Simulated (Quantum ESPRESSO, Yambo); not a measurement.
A series of runs on SnO2 (Cassiterite).

```
Sn O
1.0
     4.73800    0.00000    0.00000
     0.00000    4.73800    0.00000
     0.00000    0.00000    3.18650
Sn O
2 4
Direct
  0.00000 0.00000 0.00000
  0.50000 0.50000 0.50000
  0.30710 0.30710 0.00000
  0.19290 0.80710 0.50000
  0.69290 0.69290 0.00000
  0.80710 0.19290 0.50000
```

The cell and positions come from the Crystallography Open Database and are kept as given unless a step says otherwise.

G0W0 on PBE (4×4×4 mesh, Godby-Needs plasmon pole) with the bands raised and the other setting held. Program: Yambo 5.3.0.

| run | 1000 / bands | G0W0 gap (eV) |
| --- | --- | --- |
| 247 bands, screening to 115.6 eV | 4.049 | 2.659 |
| 186 bands, screening to 115.6 eV | 5.376 | 2.666 |
| 133 bands, screening to 115.6 eV | 7.519 | 2.696 |
| 60 bands, screening to 115.6 eV | 16.67 | 3.018 |
| 46 bands, screening to 115.6 eV | 21.74 | 3.322 |

Fit the values against 1000 / bands by a straight line and predict the withheld run, 88 bands, screening to 115.6 eV (1000 / bands = 11.36). How good is the prediction?

Least squares: the means are x = 11.07 and y = 2.872 eV; Σ(x − x̄)(y − ȳ) = 8.911 and Σ(x − x̄)² = 239.5, so the slope is 0.03721.

G0W0: 2.460 +0.0372 x eV, with an r.m.s. residual of 0.047 eV. It predicts 2.883 eV; the run gave 2.780 eV, a miss of −0.103 eV, 16 % of the range of the series. The form holds roughly.

With all rows in place the slope between neighbours lies between +0.00508 and +0.05984, so the series is no line and its intercept is not to be trusted; the two rows nearest to it give 2.639 eV.

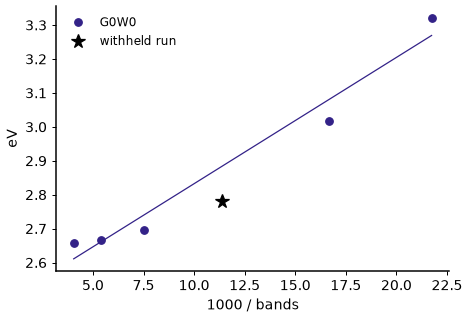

The fit and the withheld run.

Bands and cutoff are coupled, so one setting never gives the basis limit.

Limits: not at the basis limit; no spin-orbit coupling; coarse k mesh.

Wall times in the study that this comes from, which may hold more runs than are used here (PBE, SnO2, 6 atoms, cutoff 84 Ry), on shared hosts:

| program | run | k-mesh | bands | hardware | wall time |
| --- | --- | --- | --- | --- | --- |
| Quantum ESPRESSO's pw.x | SCF | 4×4×6 | – | 8 MPI ranks of Arm Neoverse V2 | 20 s |
| Quantum ESPRESSO's pw.x | states at fixed density | 4×4×4 | 247 | 8 MPI ranks of Arm Neoverse V2 | 53 s |

Each time is that of one step. Some steps read the files of earlier runs, which need not all be listed here.

[Paths, hosts, dates, memory and timing lines, banners, echoed tables and standing remarks are left out of the program output.]

[Logs are printed without paths, hosts, clocks, repeated set-up lines and the standing remarks that a program may print on its own settings, such as how far it seeks lower states.]

[Runs of the session that timed out or met a known fault of the program may be left out.]

[Hosts, paths, dates, database ids (printed as entryN), source tags and the programs' standing remarks are cut or masked in the printed files.]

[This study's Quantum ESPRESSO runs used version 7.5.]
